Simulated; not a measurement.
# Formation energy of V_N(1) in Al₃GaN₄

An N vacancy (V_N(1)) in Al₃GaN₄ (Pm), in a supercell of 96 atoms. The energies are PBEsol results of an electronic-structure code. The number in brackets tells inequivalent sites apart, in the order of the run's input. Formation energies are given with chemical potentials of the pure elements. For N this is the N-rich limit, where the defect costs the most; other conditions shift all charge states alike. The solid line is the lowest formation energy, dotted lines continue each charge state, and the slope is the charge.

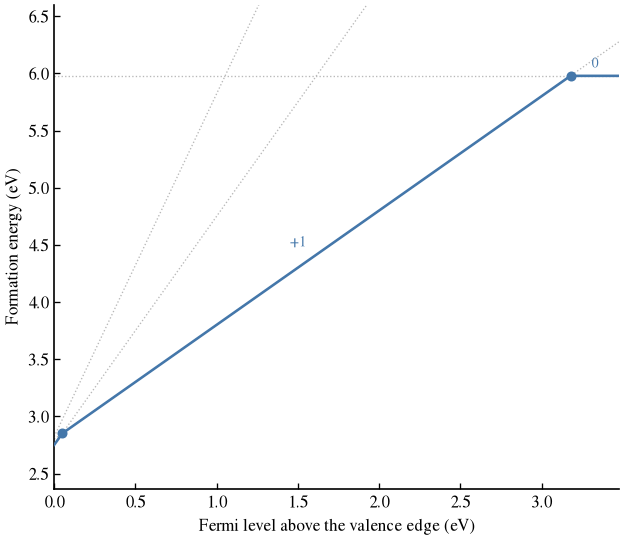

**Which charge state is the lowest with the Fermi level 2.1 eV above the valence edge, and what does the defect cost there?** +1, at 4.90 eV.

**Where is the level ε(+2/+1)?** 0.05 eV above the valence edge, which is 3.43 eV below the conduction edge.

**Does it act as a donor or an acceptor when the Fermi level is in the middle of the gap?** As a donor: it is positively charged.

Levels within about 0.2 eV of a band edge can't be told from shallow ones in a cell of 96 atoms. Charge states from +3 to 0 were run. The corrections for finite cell size reach 1.57 eV. PBEsol gives a gap of 3.48 eV, probably less than the measured one, and it can misplace deep levels by an eV or more. The host's structure is taken as given; whether Al₃GaN₄ has it at room conditions isn't tested.

Unless a measurement is named, the values are calculated.

Measured cost of this study's runs, whether or not they are used above, all on 4 threads of Arm Neoverse V1, shared host:

| run | level | formula | atoms | charge | k-mesh | cutoff | runs | wall time |
| --- | --- | --- | --- | --- | --- | --- | --- | --- |
| relaxation of atoms | PBEsol, spin-polarised | Al36Ga12N47 | 95 | 0 to +3 | 1×1×1 | 420 eV | 3 | 4 to 5.4 min each |
| relaxation of atoms | PBEsol | Al36Ga12N47 | 95 | +1 to +3 | 1×1×1 | 420 eV | 2 | 91 s to 2.9 min each |
| relaxation of atoms | PBEsol | Al3GaN4 | 48 | 0 | 2×1×1 | 420 eV | 1 | 16 s |
| SCF and bands | PBEsol | Al3GaN4 | 8 | 0 | 6×9×5 | 420 eV | 2 | 18 to 19 s each |
| SCF and fields at the nuclei, from a saved state | PBEsol, spin-polarised | Al36Ga12N47 | 95 | 0 to +3 | 2×2×2 | 420 eV | 3 | 5.9 to 7.8 min each |
| SCF, from a saved state | PBEsol | Al36Ga12N47 | 95 | +1 to +3 | 2×2×2 | 420 eV | 2 | 2.5 min each |
| SCF, from a saved state | PBEsol, spin-polarised | Al36Ga12N47 | 95 | 0 | 2×2×2 | 420 eV | 4 | 6.3 to 6.5 min each |
| SCF | PBEsol | Al3GaN4 | 48 | 0 | 4×2×2 | 420 eV | 1 | 24 s |
| place-levels (post-processing) | PBEsol | Al36Ga12N47 | 95 | 0 | – | – | 1 | 0.74 s |

Each time is that of one step. Some steps read the files of earlier runs, which need not all be listed here.
